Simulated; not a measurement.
# How fast states decay through Bi2Te2S, part 2 of 3

How good a tunnel barrier is Bi2Te2S, and along which direction does it leak most?

PBE DFT, plane waves, PAW files (the session's first sound run).

So far, decay constant at the filling level, slowest listed point (Å⁻¹): step 3 (complex bands) 0.13.

## (5) Band edges under strain, strain -0.01

This step: PBE DFT, plane waves, PAW files.

The edges again under strain -0.01, with the ions at fixed fractions.

input.yaml reads:

```yaml
crystal:
  lattice:
    - [4.2736421406, 0.0, 0.0]
    - [2.1368210703, 3.7010826605, 0.0]
    - [2.1368210703, 1.2336942201, 10.0561645489]
  atoms:
    - { symbol: Bi, position: [0.599054, 0.599054, 0.202838] }
    - { symbol: Bi, position: [0.406365, 0.406365, 0.780905] }
    - { symbol: Te, position: [0.004634, 0.004634, 0.986098] }
    - { symbol: Te, position: [0.20698, 0.20698, 0.37906] }
    - { symbol: S, position: [0.782966, 0.782966, 0.651102] }
kpoints:
  mp_grid: { grid: [6, 6, 6] }
  band_path: { path: [VBM, CBM], npoints: 30 }
scf:
  occupations: { method: fixed }
hamiltonian:
  xc: pbe
output:
  eigenvalues: true
```

Started as:

```
$ dft run input.yaml --threads 2 --pin off --max-ram 4096MiB --backend cpu --events-out ev --progress --plain --runs-dir out
```

Numbers of over 12 decimals in the logs are rounded to 6 here.

The log of the run:

```text
[...]
Crystal: 5 atoms, lattice volume = 159.059 Å³
Basis set: ecut = 420 eV, 3105 PW (Γ)
Bands: 41, of which v1, the nominal top of the filled ones, is band 34 counted from 1 (33 counted from 0)
Symmetry: 6 space group operations
[...]
k-points: 32 of 216 (time reversal used)
[...]
SCF iter   1: F=—  HF=-39656.280727 eV  |F-HF|=—  |Δ(HF+E_count)|=         —  Δρ=1.92e-3  dr2=2.03e-2  ethr=1.77e-3  ⟨swp⟩=5.5  Hψ=4480  notcnv=0  defer=142
[...]
SCF iter   7: F=-39656.276243 eV  HF=-39656.276243 eV  |F-HF|=7.62e-8  |Δ(HF+E_count)|=   4.04e-7  Δρ=5.92e-6  dr2=7.01e-8  ethr=1.47e-10  ⟨swp⟩=10.0  Hψ=6182  notcnv=0
SCF 1 converged in 7 iterations: F = -39656.276243 eV  dr2 = 7.01e-8
[...]
NSCF: frozen V_eff on 32 k-points
[...]
SCF converged after 7 iterations
Free energy (F): -39656.276243 eV
[...]
Internal energy: -39656.276243 eV  (E = F + TS)
E sigma→0 (E₀):  -39656.276243 eV
Fermi energy:    8.315891 eV
[...]
--- Band table (eV; the first three rows and the last of 32) ---
  k-point 0: bands = [... 30 lower, 7.2481, 7.9108, 7.9108, 8.3159, 9.1903, 9.7245, 9.7245, 10.7521, ... 3 higher]
  k-point 1: bands = [... 30 lower, 7.2595, 7.8845, 7.8845, 8.3046, 9.2312, 9.7862, 9.7862, 10.7318, ... 3 higher]
  k-point 2: bands = [... 30 lower, 7.2846, 7.8311, 7.8311, 8.2845, 9.3130, 9.9309, 9.9309, 10.6877, ... 3 higher]
  k-point 31: bands = [... 30 lower, 5.8894, 6.8214, 7.5060, 7.7712, 10.1346, 10.5113, 10.9393, 12.3246, ... 3 higher]
```

Wall time 2.1 min (2 threads of Arm Neoverse N1, shared host); peak memory 0.45 GiB; 3.6 min of CPU time.

Numbers from this step:

| Quantity | Value |
| --- | --- |
| free energy | -39656.2762 eV |
| Fermi energy | 8.316 eV |
| gap on the k-mesh | 0.8744 eV |
| gap on path | 0.7925 eV, by band count; negative where bands overlap |
| direct gap on path | 0.8744 eV |
| edge places on path | 0, 0.2849 1/A along the path |

The electronic bands at the labelled points (eV, zero at the Fermi level (highest filled level under fixed occupations); # counts the bands kept):

```
point     #6     #7     #8     #9   #10   #11   #12   #13
  VBM  -1.20  -1.14  -0.57  -0.40  0.08  1.10  1.50  1.58
  CBM  -1.07  -1.07  -0.41  -0.41  0.00  0.87  1.41  1.41
```

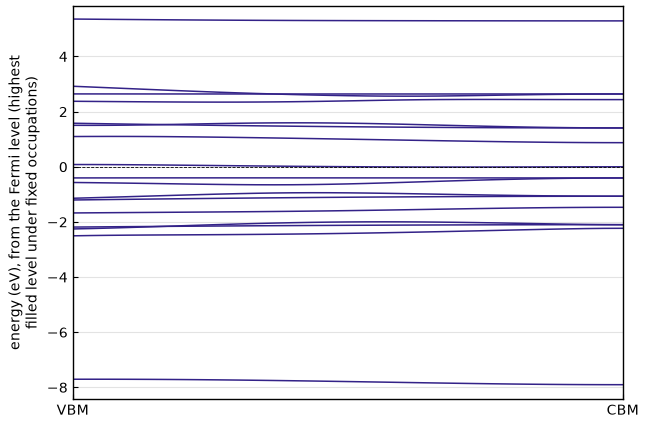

Electronic bands along the path.

The searched edges give 0.793 eV, under the 0.874 eV of the mesh, which misses an edge.

## (6) Complex bands under strain, strain -0.01

This step: PBE DFT, plane waves, PAW files; complex bands by layer matching along the plane's normal.

The complex bands of the strained cell.

Edit input.yaml of step 5 so:

```diff
@@ -13,3 +13,2 @@
   mp_grid: { grid: [6, 6, 6] }
-  band_path: { path: [VBM, CBM], npoints: 30 }
 scf:
@@ -20 +19,6 @@
   eigenvalues: true
+  transmission:
+    leads: [[0, 0]]
+    kpoints: [[0.0, 0.0], [0.0, 0.0781]]
+    e_range: [-1.0, 1.79]
+    de: 0.06
```

The log of the run:

```text
[...]
Crystal: 5 atoms, lattice volume = 159.059 Å³
Basis set: ecut = 420 eV, 3105 PW (Γ)
Bands: 41, of which v1, the nominal top of the filled ones, is band 34 counted from 1 (33 counted from 0)
Symmetry: 6 space group operations
[...]
k-points: 32 of 216 (time reversal used)
[...]
SCF iter   1: F=—  HF=-39656.280727 eV  |F-HF|=—  |Δ(HF+E_count)|=         —  Δρ=1.92e-3  dr2=2.03e-2  ethr=1.77e-3  ⟨swp⟩=5.5  Hψ=4480  notcnv=0  defer=142
[...]
SCF iter   7: F=-39656.276243 eV  HF=-39656.276243 eV  |F-HF|=7.62e-8  |Δ(HF+E_count)|=   4.04e-7  Δρ=5.92e-6  dr2=7.01e-8  ethr=1.47e-10  ⟨swp⟩=10.0  Hψ=6182  notcnv=0
SCF 1 converged in 7 iterations: F = -39656.276243 eV  dr2 = 7.01e-8
[...]
transmission: 16 of 32 steps passed
transmission: 32 of 32 steps passed
SCF converged after 7 iterations
Free energy (F): -39656.276243 eV
[...]
Internal energy: -39656.276243 eV  (E = F + TS)
E sigma→0 (E₀):  -39656.276243 eV
Fermi energy:    8.315891 eV
[...]
--- Band table (eV; the first three rows and the last of 32) ---
  k-point 0: bands = [... 30 lower, 7.2481, 7.9108, 7.9108, 8.3159, 9.1903, 9.7245, 9.7245, 10.7521, ... 3 higher]
  k-point 1: bands = [... 30 lower, 7.2595, 7.8845, 7.8845, 8.3046, 9.2312, 9.7862, 9.7862, 10.7318, ... 3 higher]
  k-point 2: bands = [... 30 lower, 7.2846, 7.8311, 7.8311, 8.2845, 9.3130, 9.9309, 9.9309, 10.6877, ... 3 higher]
  k-point 31: bands = [... 30 lower, 5.8894, 6.8214, 7.5060, 7.7712, 10.1346, 10.5113, 10.9393, 12.3246, ... 3 higher]
--- Transmission ---
  basis      : 139 plane waves across, 16 finite elements along
  points     : 2, as listed
[...]
crystal 0  : S1Bi2Te2, at the sites [0, 0], period 10.0562 Å: whole cells are its period
[...]
channels       : 0.000000e0 a spin
[...]
slowest decay  : 0.1756 /Å at (0.0000, 0.0781)
```

Run time: 75 s. Hardware: 2 threads; peak memory 0.49 GiB.

This step gave:

```
level to which the leads are filled                       : 0.4372 eV from the Fermi level
decay constant at the filling level, zone centre          : 0.2343 Å⁻¹
decay constant at the filling level, slowest listed point : 0.1756 Å⁻¹
```

K parallel (0, 0); values up to 1.5 1/Å, a degenerate pair printed once or twice; energies at which all values exceed this have no row. The Im kz of the slowest decaying states by energy, zero at the highest filled level on the SCF mesh:

```
energy (eV)  decay 1 (Å⁻¹)  decay 2 (Å⁻¹)  decay 3 (Å⁻¹)  decay 4 (Å⁻¹)
    -1.0000          0.101          0.376          0.726          0.807
    -0.7600          0.209          0.395          0.666          0.815
    -0.5200         0.0512          0.419          0.582          0.813
    -0.2200          0.215          0.382          0.491          0.805
     0.0200          0.118          0.271          0.552          0.795
     0.2600          0.240          0.289          0.579          0.782
     0.5000          0.227          0.287          0.589          0.767
     0.7400          0.160          0.268          0.590          0.751
     0.9800          0.232          0.585          0.734          0.908
     1.2200          0.166          0.177          0.577          0.715
     1.5200          0.238          0.564          0.689          0.873
     1.7600         0.0654          0.250          0.551          0.667
```

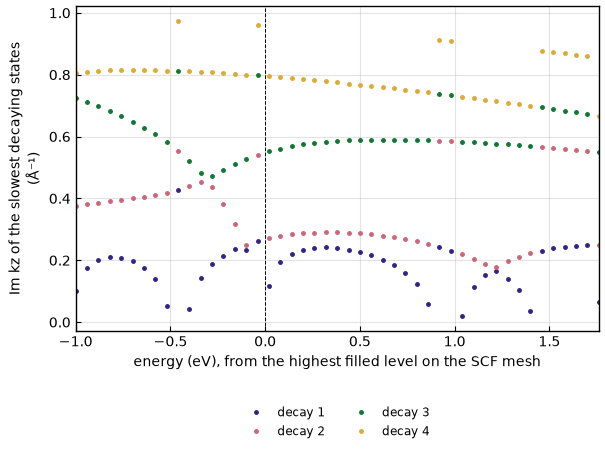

Im kz of the slowest decaying states against energy.

K parallel (0, 0.0781); values up to 1.5 1/Å, a degenerate pair printed once or twice; energies at which all values exceed this have no row. Table of Im kz of the slowest decaying states by energy, zero at the highest filled level on the SCF mesh:

| energy (eV) | decay 1 (Å⁻¹) | decay 2 (Å⁻¹) | decay 3 (Å⁻¹) | decay 4 (Å⁻¹) |
| --- | --- | --- | --- | --- |
| -1.0000 | 0.198 | 0.213 | 0.841 | 0.950 |
| -0.7600 | 0.0694 | 0.210 | 0.211 | 0.815 |
| -0.5200 | 0.0594 | 0.119 | 0.180 | 0.783 |
| -0.2200 | 0.044 | 0.206 | 0.288 | 0.739 |
| 0.0200 | 0.267 | 0.332 | 0.706 | 0.891 |
| 0.2600 | 0.137 | 0.289 | 0.340 | 0.678 |
| 0.5000 | 0.184 | 0.291 | 0.320 | 0.656 |
| 0.7400 | 0.204 | 0.268 | 0.277 | 0.638 |
| 0.9800 | 0.132 | 0.231 | 0.248 | 0.622 |
| 1.2200 | 0.173 | 0.196 | 0.608 | 0.757 |
| 1.5200 | 0.182 | 0.590 | 0.723 | 0.892 |
| 1.7600 | 0.0591 | 0.201 | 0.576 | 0.696 |

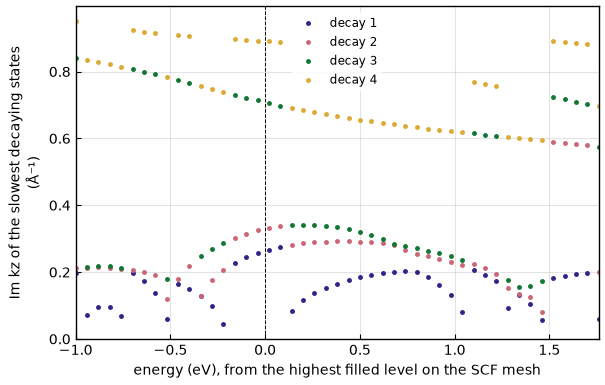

Im kz of the slowest decaying states, plotted against energy.

At the listed wavevectors the last open channel is at +0.08 eV and the next at +0.92 eV on the grid. At +0.44 eV, the grid energy nearest the filling level (the middle of the gap on the SCF mesh), the slowest state at the listed wavevectors decays with κ = 0.176 Å⁻¹, its amplitude falling by e over 5.7 Å; the first such run, plane (001), gave 0.177 Å⁻¹ over as many of its listed wavevectors.

## (7) Band edges under strain, strain 0.01

This step: PBE DFT, plane waves, PAW files.

The edges again under strain +0.01, with the ions at fixed fractions.

input.yaml reads:

```yaml
crystal:
  lattice:
    - [4.3599783454, 0.0, 0.0]
    - [2.1799891727, 3.7758520071, 0.0]
    - [2.1799891727, 1.2586173357, 10.0561645489]
  atoms:
    - { symbol: Bi, position: [0.599054, 0.599054, 0.202838] }
    - { symbol: Bi, position: [0.406365, 0.406365, 0.780905] }
    - { symbol: Te, position: [0.004634, 0.004634, 0.986098] }
    - { symbol: Te, position: [0.20698, 0.20698, 0.37906] }
    - { symbol: S, position: [0.782966, 0.782966, 0.651102] }
kpoints:
  mp_grid: { grid: [6, 6, 6] }
  band_path: { path: [VBM, CBM], npoints: 30 }
scf:
  occupations: { method: fixed }
hamiltonian:
  xc: pbe
output:
  eigenvalues: true
```

The log of the run:

```text
[...]
Crystal: 5 atoms, lattice volume = 165.551 Å³
Basis set: ecut = 420 eV, 3261 PW (Γ)
Bands: 41, of which v1, the nominal top of the filled ones, is band 34 counted from 1 (33 counted from 0)
Symmetry: 6 space group operations
[...]
k-points: 32 of 216 (time reversal used)
[...]
SCF iter   1: F=—  HF=-39656.289621 eV  |F-HF|=—  |Δ(HF+E_count)|=         —  Δρ=1.92e-3  dr2=2.07e-2  ethr=1.77e-3  ⟨swp⟩=5.3  Hψ=4451  notcnv=0  defer=148
[...]
SCF iter   7: F=-39656.284627 eV  HF=-39656.284627 eV  |F-HF|=8.97e-8  |Δ(HF+E_count)|=   5.90e-7  Δρ=5.92e-6  dr2=7.14e-8  ethr=1.47e-10  ⟨swp⟩=10.1  Hψ=6220  notcnv=0
SCF 1 converged in 7 iterations: F = -39656.284627 eV  dr2 = 7.14e-8
[...]
SCF converged after 7 iterations
Free energy (F): -39656.284627 eV
[...]
Internal energy: -39656.284627 eV  (E = F + TS)
E sigma→0 (E₀):  -39656.284627 eV
Fermi energy:    7.707590 eV
[...]
--- Band table (eV; the first three rows and the last of 32) ---
  k-point 0: bands = [... 30 lower, 6.6523, 7.2976, 7.2976, 7.7076, 8.4866, 9.0795, 9.0795, 10.0537, ... 3 higher]
  k-point 1: bands = [... 30 lower, 6.6640, 7.2709, 7.2709, 7.7012, 8.5322, 9.1409, 9.1409, 10.0232, ... 3 higher]
  k-point 2: bands = [... 30 lower, 6.6901, 7.2164, 7.2164, 7.6902, 8.6248, 9.2846, 9.2846, 9.9573, ... 3 higher]
  k-point 31: bands = [... 30 lower, 5.4919, 6.3714, 7.0261, 7.2544, 9.5938, 9.8918, 10.3089, 11.6267, ... 3 higher]
```

It took 2.2 min on 2 threads; peak memory 0.46 GiB.

Numbers from this step:

```
free energy         : -39656.2846 eV
Fermi energy        : 7.708 eV
gap on the k-mesh   : 0.7790 eV
gap on path         : 0.6981 eV, by band count; negative where bands overlap
direct gap on path  : 0.7790 eV
edge places on path : 0, 0.2853 1/A along the path
```

The electronic bands at the labelled points (eV, zero at the Fermi level (highest filled level under fixed occupations); # counts the bands kept):

```
point     #6     #7     #8     #9   #10   #11   #12   #13
  VBM  -1.16  -1.06  -0.58  -0.41  0.08  1.05  1.41  1.55
  CBM  -1.06  -1.06  -0.41  -0.41  0.00  0.78  1.37  1.37
```

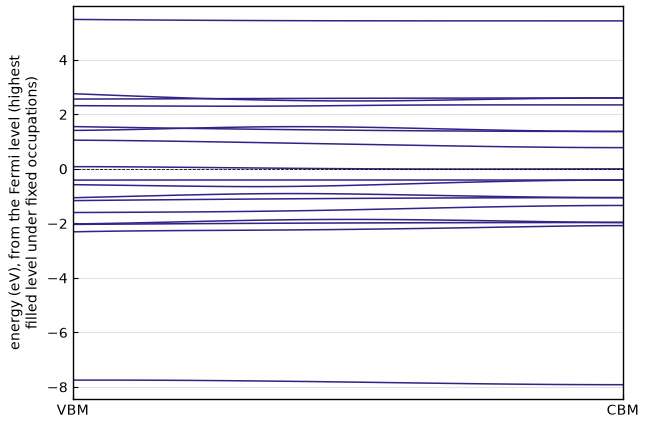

Electronic bands along the path.

The searched edges give 0.698 eV, under the 0.779 eV of the mesh, which misses an edge.

## (8) Complex bands under strain, strain 0.01

This step: PBE DFT, plane waves, PAW files; complex bands by layer matching along the plane's normal.

The complex bands of the strained cell.

Edit input.yaml of step 7 so:

```diff
@@ -13,3 +13,2 @@
   mp_grid: { grid: [6, 6, 6] }
-  band_path: { path: [VBM, CBM], npoints: 30 }
 scf:
@@ -20 +19,6 @@
   eigenvalues: true
+  transmission:
+    leads: [[0, 0]]
+    kpoints: [[0.0, 0.0], [0.0, 0.0729]]
+    e_range: [-1.0, 1.7]
+    de: 0.05
```

The log of the run:

```text
[...]
Crystal: 5 atoms, lattice volume = 165.551 Å³
Basis set: ecut = 420 eV, 3261 PW (Γ)
Bands: 41, of which v1, the nominal top of the filled ones, is band 34 counted from 1 (33 counted from 0)
Symmetry: 6 space group operations
[...]
k-points: 32 of 216 (time reversal used)
[...]
SCF iter   1: F=—  HF=-39656.289621 eV  |F-HF|=—  |Δ(HF+E_count)|=         —  Δρ=1.92e-3  dr2=2.07e-2  ethr=1.77e-3  ⟨swp⟩=5.3  Hψ=4451  notcnv=0  defer=148
[...]
SCF iter   7: F=-39656.284627 eV  HF=-39656.284627 eV  |F-HF|=8.97e-8  |Δ(HF+E_count)|=   5.90e-7  Δρ=5.92e-6  dr2=7.14e-8  ethr=1.47e-10  ⟨swp⟩=10.1  Hψ=6220  notcnv=0
SCF 1 converged in 7 iterations: F = -39656.284627 eV  dr2 = 7.14e-8
[...]
transmission: 16 of 32 steps passed
transmission: 32 of 32 steps passed
SCF converged after 7 iterations
Free energy (F): -39656.284627 eV
[...]
Internal energy: -39656.284627 eV  (E = F + TS)
E sigma→0 (E₀):  -39656.284627 eV
Fermi energy:    7.707590 eV
[...]
--- Band table (eV; the first three rows and the last of 32) ---
  k-point 0: bands = [... 30 lower, 6.6523, 7.2976, 7.2976, 7.7076, 8.4866, 9.0795, 9.0795, 10.0537, ... 3 higher]
  k-point 1: bands = [... 30 lower, 6.6640, 7.2709, 7.2709, 7.7012, 8.5322, 9.1409, 9.1409, 10.0232, ... 3 higher]
  k-point 2: bands = [... 30 lower, 6.6901, 7.2164, 7.2164, 7.6902, 8.6248, 9.2846, 9.2846, 9.9573, ... 3 higher]
  k-point 31: bands = [... 30 lower, 5.4919, 6.3714, 7.0261, 7.2544, 9.5938, 9.8918, 10.3089, 11.6267, ... 3 higher]
--- Transmission ---
  basis      : 151 plane waves across, 16 finite elements along
  points     : 2, as listed
[...]
crystal 0  : S1Bi2Te2, at the sites [0, 0], period 10.0562 Å: whole cells are its period
[...]
channels       : 0.000000e0 a spin
[...]
slowest decay  : 0.1875 /Å at (0.0000, 0.0729)
```

It took 90 s on 2 threads; peak memory 0.52 GiB.

This step gave:

- level to which the leads are filled: 0.3895 eV from the Fermi level
- decay constant at the filling level, zone centre: 0.2228 Å⁻¹
- decay constant at the filling level, slowest listed point: 0.1875 Å⁻¹

(Continued in part 3 of 3.)

[Logs are printed without paths, hosts, clocks, repeated set-up lines and the standing remarks that a program may print on its own settings, such as how far it seeks lower states.]

[Hosts, paths, dates, database ids (printed as entryN), source tags and the programs' standing remarks are cut or masked in the printed files.]
